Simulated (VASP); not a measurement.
# A VASP study of ZrO2 (r2SCAN): structure first, properties next, part 3 of 4

What structure does ZrO2 take at this level, and what are its properties? The start is a cell from a database of measured crystal structures.

VASP 6.6.1; r2SCAN; plane waves and PAW (Zr_sv, O).

So far, gap on the k-mesh (eV): step 2 (relaxing cell and atoms (r2SCAN)) 4.58; step 4 (density, ELF and potential (r2SCAN)) 4.58. The relaxed cell has a = 3.603, c = 5.229 Å (conventional setting).

### 5. Bands along the symmetry lines (r2SCAN)

Levels along the symmetry lines show where the bands peak and cross; KPOINTS_OPT computes them in the converged potential.

INCAR reads:

```
SYSTEM = ZrO2
PREC = Accurate
ENCUT = 520
EDIFF = 1E-06
NELM = 100
ISMEAR = 0
SIGMA = 0.05
LREAL = .FALSE.
ALGO = Normal
METAGGA = R2SCAN
LASPH = .TRUE.
NBANDS = 40
LORBIT = 11
LWAVE = .FALSE.
LCHARG = .FALSE.
KPAR = 4
```

POSCAR reads:

```
ZrO2
1.0
    3.6029588890      0.0000000000      0.0000000000
    0.0000000000      3.6029588890      0.0000000000
    0.0000000000      0.0000000000      5.2287154994
Zr O
2 4
Direct
    0.0000000000      0.0000000000      0.0000000000
    0.5000000000      0.5000000000      0.5000000000
    0.0000000000      0.5000000000      0.1974611518
    0.0000000000      0.5000000000      0.6974611518
    0.5000000000      0.0000000000      0.3025388482
    0.5000000000      0.0000000000      0.8025388482
```

KPOINTS reads:

```
Automatic mesh
0
Gamma
5 5 4
0 0 0
```

KPOINTS_OPT reads:

```
Line mode
16
Line-mode
Reciprocal
  0.00000000   0.00000000   0.00000000 GAMMA
  0.00000000   0.50000000   0.00000000 X

  0.00000000   0.50000000   0.00000000 X
  0.50000000   0.50000000   0.00000000 M

  0.50000000   0.50000000   0.00000000 M
  0.00000000   0.00000000   0.00000000 GAMMA

  0.00000000   0.00000000   0.00000000 GAMMA
  0.00000000   0.00000000   0.50000000 Z

  0.00000000   0.00000000   0.50000000 Z
  0.00000000   0.50000000   0.50000000 R

  0.00000000   0.50000000   0.50000000 R
  0.50000000   0.50000000   0.50000000 A

  0.50000000   0.50000000   0.50000000 A
  0.00000000   0.00000000   0.50000000 Z

  0.00000000   0.50000000   0.00000000 X
  0.00000000   0.50000000   0.50000000 R

  0.50000000   0.50000000   0.00000000 M
  0.50000000   0.50000000   0.50000000 A
```

The projector-augmented-wave data sets are Zr_sv and O (PBE family, release 64).

Command:

```bash
mpirun -np 4 vasp_std
```

The log of the run:

```text
[... set-up lines as in an earlier step ...]
 entering main loop
       N       E                     dE             d eps       ncg     rms          rms(c)
DAV:   1     0.361427734057E+03    0.36143E+03   -0.26895E+04  1440   0.125E+03
DAV:   2    -0.932039941661E+02   -0.45463E+03   -0.42959E+03  1624   0.365E+02
DAV:   3    -0.121873957057E+03   -0.28670E+02   -0.28189E+02  2184   0.827E+01
DAV:   4    -0.123516893826E+03   -0.16429E+01   -0.16283E+01  2048   0.154E+01
DAV:   5    -0.123532354048E+03   -0.15460E-01   -0.15460E-01  1680   0.163E+00    0.375E+01
DAV:   6    -0.913832156286E+02    0.32149E+02   -0.19947E+01  1720   0.350E+01    0.988E+00
DAV:   7    -0.918412663529E+02   -0.45805E+00   -0.25251E+00  1672   0.895E+00    0.722E+00
DAV:   8    -0.918610698367E+02   -0.19803E-01   -0.17020E-01  1712   0.239E+00    0.470E+00
DAV:   9    -0.918849054658E+02   -0.23836E-01   -0.12079E-01  1496   0.246E+00    0.759E-01
DAV:  10    -0.918842987938E+02    0.60667E-03   -0.84164E-03  1696   0.647E-01    0.346E-01
DAV:  11    -0.918845871291E+02   -0.28834E-03   -0.23298E-03  1736   0.293E-01    0.930E-02
DAV:  12    -0.918845651115E+02    0.22018E-04   -0.22491E-04  1680   0.100E-01    0.845E-02
DAV:  13    -0.918845536092E+02    0.11502E-04   -0.38226E-05  1624   0.535E-02    0.862E-03
DAV:  14    -0.918845528364E+02    0.77279E-06   -0.46357E-06  1728   0.142E-02
   1 F= -.91884553E+02 E0= -.91884553E+02  d E =-.208707E-34
 Start KPOINTS_OPT (optional k-point list driver)
k-point batch [1-18\144]
       N       E                     dE             ncg
DAV:   1     0.103188468259E+04   -0.12142E+05     1440
DAV:   2    -0.700811688781E+04   -0.80400E+04     1672
DAV:   3    -0.748405618821E+04   -0.47594E+03     2216
DAV:   4    -0.750524366653E+04   -0.21187E+02     1896
DAV:   5    -0.750561467417E+04   -0.37101E+00     1912
DAV:   6    -0.750561695461E+04   -0.22804E-02     1744
DAV:   7    -0.750561698335E+04   -0.28741E-04     1848
DAV:   8    -0.750561698379E+04   -0.44260E-06     1112
[...]
k-point batch [127-144\144]
       N       E                     dE             ncg
DAV:   1     0.899525220306E+03   -0.32699E+05     1440
DAV:   2    -0.696011185834E+04   -0.78596E+04     1664
DAV:   3    -0.743367679578E+04   -0.47356E+03     2120
DAV:   4    -0.745573991827E+04   -0.22063E+02     2024
DAV:   5    -0.745631045791E+04   -0.57054E+00     1800
DAV:   6    -0.745631412877E+04   -0.36709E-02     1808
DAV:   7    -0.745631422313E+04   -0.94353E-04     1776
DAV:   8    -0.745631422579E+04   -0.26652E-05     1280
DAV:   9    -0.745631422591E+04   -0.11961E-06     1112
```

Run time: 3.3 min. Hardware: 4 MPI ranks of Intel Xeon Platinum 8259CL at 2.50GHz (Skylake/Cascade Lake), shared host; peak memory 0.81 GiB; 12 min of CPU time.

OUTCAR, selected parts (step 5):

```text
   k-points           NKPTS =     18   k-points in BZ     NKDIM =     18   number of bands    NBANDS=     40

   NELECT =      48.0000    total number of electrons

 E-fermi :   6.3686

 k-point     1 :       0.0000    0.0000    0.0000
  band No.  band energies     occupation
    ...
     20       4.6289      2.00000
     21       5.2457      2.00000
     22       5.7930      2.00000
     23       5.8427      2.00000
     24       5.8427      2.00000
     25      10.5245      0.00000
     26      11.0207      0.00000
     27      11.7162      0.00000
     28      11.7753      0.00000
     29      13.1262      0.00000
    ...

  Total       -0.0009071     -0.0009071     -0.0691140      0.0000000      0.0000000      0.0000000
  in kB       -0.0214121     -0.0214121     -1.6314094      0.0000000      0.0000000      0.0000000
  external PRESSURE =      -0.5580779 kB  Pullay stress =       0.0000000 kB

 POSITION                                       TOTAL-FORCE (eV/Angst)
 -----------------------------------------------------------------------------------
      0.00000      0.00000      0.00000        -0.000000      0.000000      0.000000
      1.80148      1.80148      2.61436         0.000000     -0.000000      0.000000
      0.00000      1.80148      1.03247        -0.000000     -0.000000      0.000977
      0.00000      1.80148      3.64683        -0.000000      0.000000      0.000977
      1.80148      0.00000      1.58189         0.000000      0.000000     -0.000977
      1.80148      0.00000      4.19625         0.000000      0.000000     -0.000977
 -----------------------------------------------------------------------------------
    total drift:                                0.000000      0.000000      0.000000

  FREE ENERGIE OF THE ION-ELECTRON SYSTEM (eV)
  ---------------------------------------------------
  free  energy   TOTEN  =       -91.8845528364 eV

  energy  without entropy=      -91.8845528364  energy(sigma->0) =      -91.88455284

[... 9 parts as in an earlier step ...]

[... 7 further parts left out ...]
```

Numbers from this step:

```
bands                             : 40
Fermi energy                      : 6.369 eV
pressure                          : -0.05581 GPa
least gap on mesh and path        : 4.578 eV
least direct gap on mesh and path : 4.682 eV
valence top at k                  : 0.2333, 0.2333, 0
```

The electronic bands at the labelled points (eV, zero at the valence-band top; v1 is the highest filled band, c1 the lowest empty one):

| point | v4 | v3 | v2 | v1 | c1 | c2 | c3 | c4 |
| --- | --- | --- | --- | --- | --- | --- | --- | --- |
| Γ | -0.70 | -0.15 | -0.10 | -0.10 | 4.58 | 5.07 | 5.77 | 5.83 |
| X | -1.45 | -1.45 | -0.12 | -0.12 | 4.95 | 4.95 | 5.91 | 5.91 |
| M | -0.81 | -0.81 | -0.42 | -0.42 | 5.65 | 5.65 | 5.96 | 5.96 |
| Γ | -0.70 | -0.15 | -0.10 | -0.10 | 4.58 | 5.07 | 5.77 | 5.83 |
| Z | -0.56 | -0.56 | -0.02 | -0.02 | 5.12 | 5.12 | 5.73 | 5.73 |
| R | -1.31 | -1.31 | -0.86 | -0.86 | 5.06 | 5.06 | 5.38 | 5.38 |
| A | -1.46 | -1.46 | -0.08 | -0.08 | 5.67 | 5.67 | 6.19 | 6.19 |
| Z | -0.56 | -0.56 | -0.02 | -0.02 | 5.12 | 5.12 | 5.73 | 5.73 |
| jump to X | -1.45 | -1.45 | -0.12 | -0.12 | 4.95 | 4.95 | 5.91 | 5.91 |
| R | -1.31 | -1.31 | -0.86 | -0.86 | 5.06 | 5.06 | 5.38 | 5.38 |
| jump to M | -0.81 | -0.81 | -0.42 | -0.42 | 5.65 | 5.65 | 5.96 | 5.96 |
| A | -1.46 | -1.46 | -0.08 | -0.08 | 5.67 | 5.67 | 6.19 | 6.19 |

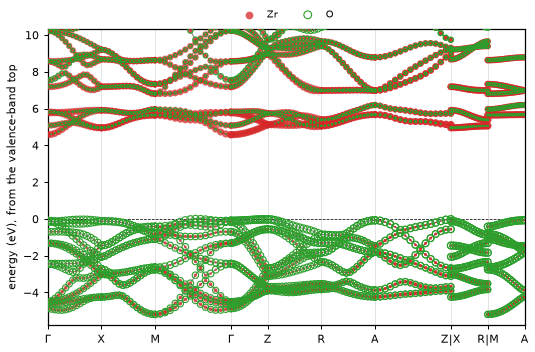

Electronic bands along the path; dots are coloured as in the legend, and their area grows with the weight.

The path finds the gap of the mesh within 0.02 eV, so the mesh comes close to both band edges.

### 6. Total and projected DOS (r2SCAN)

Here the states are counted by energy and projected on the atoms. The mesh is finer than in the run before.

Changes to INCAR since step 5:

```diff
@@ -5,3 +5,3 @@
 NELM = 100
-ISMEAR = 0
+ISMEAR = -5
 SIGMA = 0.05
@@ -16 +16,2 @@
 KPAR = 4
+NEDOS = 2001
```

POSCAR is that of step 5.

KPOINTS reads:

```
Automatic mesh
0
Gamma
8 8 6
0 0 0
```

Command:

```bash
mpirun -np 4 vasp_std
```

The log of the run:

```text
[... set-up lines as in an earlier step ...]
 entering main loop
       N       E                     dE             d eps       ncg     rms          rms(c)
DAV:   1     0.360271191183E+03    0.36027E+03   -0.26894E+04  4800   0.126E+03
DAV:   2    -0.935797625414E+02   -0.45385E+03   -0.42874E+03  5520   0.365E+02
DAV:   3    -0.121953386415E+03   -0.28374E+02   -0.27923E+02  7216   0.825E+01
DAV:   4    -0.123513854525E+03   -0.15605E+01   -0.15484E+01  6672   0.150E+01
DAV:   5    -0.123532222184E+03   -0.18368E-01   -0.18366E-01  5768   0.175E+00    0.375E+01
DAV:   6    -0.913821774718E+02    0.32150E+02   -0.19958E+01  5832   0.350E+01    0.988E+00
DAV:   7    -0.918413273274E+02   -0.45915E+00   -0.25480E+00  5616   0.897E+00    0.721E+00
DAV:   8    -0.918610486861E+02   -0.19721E-01   -0.17472E-01  5680   0.241E+00    0.469E+00
DAV:   9    -0.918849166773E+02   -0.23868E-01   -0.11937E-01  5152   0.245E+00    0.758E-01
DAV:  10    -0.918843668791E+02    0.54980E-03   -0.83917E-03  5664   0.650E-01    0.349E-01
DAV:  11    -0.918846290759E+02   -0.26220E-03   -0.23711E-03  5760   0.297E-01    0.901E-02
DAV:  12    -0.918846081516E+02    0.20924E-04   -0.21682E-04  5504   0.999E-02    0.889E-02
DAV:  13    -0.918845969074E+02    0.11244E-04   -0.37555E-05  5448   0.535E-02    0.785E-03
DAV:  14    -0.918845962259E+02    0.68153E-06   -0.45591E-06  5696   0.139E-02
   1 F= -.91884596E+02 E0= -.91884596E+02  d E =0.000000E+00
```

Elapsed: 2.1 min, on 4 MPI ranks; peak memory 1 GiB; 7.4 min of CPU time.

OUTCAR, selected parts (step 6):

```text
   k-points           NKPTS =     60   k-points in BZ     NKDIM =     60   number of bands    NBANDS=     40

   NELECT =      48.0000    total number of electrons

 E-fermi :   5.9465

 k-point     1 :       0.0000    0.0000    0.0000
  band No.  band energies     occupation
    ...
     20       4.6289      2.00000
     21       5.2457      2.00000
     22       5.7930      2.00000
     23       5.8426      2.00000
     24       5.8426      2.00000
     25      10.5245      0.00000
     26      11.0207      0.00000
     27      11.7162      0.00000
     28      11.7754      0.00000
     29      13.1262      0.00000
    ...

  Total       -0.0011214     -0.0011214     -0.0702274      0.0000000      0.0000000      0.0000000
  in kB       -0.0264699     -0.0264699     -1.6576912      0.0000000      0.0000000      0.0000000
  external PRESSURE =      -0.5702104 kB  Pullay stress =       0.0000000 kB

 POSITION                                       TOTAL-FORCE (eV/Angst)
 -----------------------------------------------------------------------------------
      0.00000      0.00000      0.00000         0.000000     -0.000000      0.000000
      1.80148      1.80148      2.61436        -0.000000      0.000000      0.000000
      0.00000      1.80148      1.03247         0.000000      0.000000      0.000834
      0.00000      1.80148      3.64683         0.000000     -0.000000      0.000834
      1.80148      0.00000      1.58189         0.000000      0.000000     -0.000834
      1.80148      0.00000      4.19625         0.000000      0.000000     -0.000834
 -----------------------------------------------------------------------------------
    total drift:                                0.000000      0.000000      0.000000

  FREE ENERGIE OF THE ION-ELECTRON SYSTEM (eV)
  ---------------------------------------------------
  free  energy   TOTEN  =       -91.8845962259 eV

  energy  without entropy=      -91.8845962259  energy(sigma->0) =      -91.88459623

[... 8 parts as in an earlier step ...]

[... 8 further parts left out ...]
```

This step gave:

- irreducible k-points: 60
- Fermi energy: 5.947 eV
- pressure: -0.05702 GPa
- valence top at k: 0.25, 0.25, 0

The density of states has structure finer than the step of the table below, so its rows give means over 1 eV, whole bins alone (the curve runs from -11.9 to 6.96 eV). Peaks (eV: height): total -4.1: 8.41, -0.3: 8.41, 5.4: 11.0, 5.8: 11.6; O p -4.1: 4.05, -1.4: 4.21, -0.9: 5.35, -0.3: 6.00; Zr d -4.0: 1.44, 5.4: 7.84, 5.8: 7.75; Zr p -4.1: 0.143, -3.4: 0.120, -1.4: 0.129, -0.9: 0.125; Zr s -4.3: 0.0903, -3.4: 0.187, -2.8: 0.149, 5.8: 0.0964.

States under -11.9 eV and over 7.0 eV are left out. Density of states against energy, zero at the valence-band top; means over each step; values in states/eV/cell:

| energy (eV) | total | O p | Zr d | Zr p | Zr s | O s |
| --- | --- | --- | --- | --- | --- | --- |
| -6 | 0 | 0 | 0 | 0 | 0 | 0 |
| -5 | 0.620 | 0.283 | 0.0740 | 0.00509 | 0.0256 | 0.00127 |
| -4 | 5.45 | 2.68 | 0.875 | 0.0823 | 0.0707 | 0.00973 |
| -3 | 4.99 | 2.76 | 0.523 | 0.0961 | 0.117 | 0.0238 |
| -2 | 3.89 | 2.35 | 0.338 | 0.0771 | 0.0403 | 0.0288 |
| -1 | 6.07 | 4.01 | 0.483 | 0.0985 | 0.0336 | 0.0227 |
| 0 | 2.96 | 2.12 | 0.112 | 0.0282 | 0.0122 | 0.00822 |
| 1 | 0 | 0 | 0 | 0 | 0 | 0 |
| 2 | 0 | 0 | 0 | 0 | 0 | 0 |
| 3 | 0 | 0 | 0 | 0 | 0 | 0 |
| 4 | 4.0e-5 | 0 | 3.1e-5 | 0 | 0 | 0 |
| 5 | 3.69 | 0.248 | 2.66 | 0.0101 | 0.0171 | 0.0150 |
| 6 | 4.30 | 0.493 | 2.96 | 0.0148 | 0.0282 | 0.0130 |

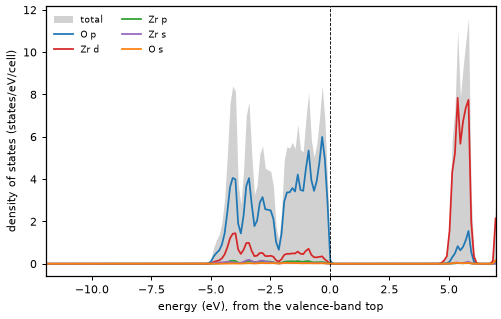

Density of states against energy.

The gap on this mesh is 4.58 eV. In the top eV of the valence band the largest shares in the PAW spheres are O p 70 % and Zr d 5 %; in the lowest eV of the conduction band, Zr d 72 % and O p 7 %. The rest lies in smaller channels or between the spheres.

(Part 3 of 4 ends here.)

[Lines on the potential files, build, host, timing and source positions are cut from VASP's logs without a mark.]

[Logs are printed without paths, hosts, clocks, repeated set-up lines and the standing remarks that a program may print on its own settings, such as how far it seeks lower states.]

[Hosts, paths, dates, database ids (printed as entryN), source tags and the programs' standing remarks are cut or masked in the printed files.]

[A measured line is paired with the nearest computed mode of its activity, which favours agreement.]

[In band tables of VASP the shares of atoms and orbitals are scaled to a sum of 1 inside the atoms' spheres.]
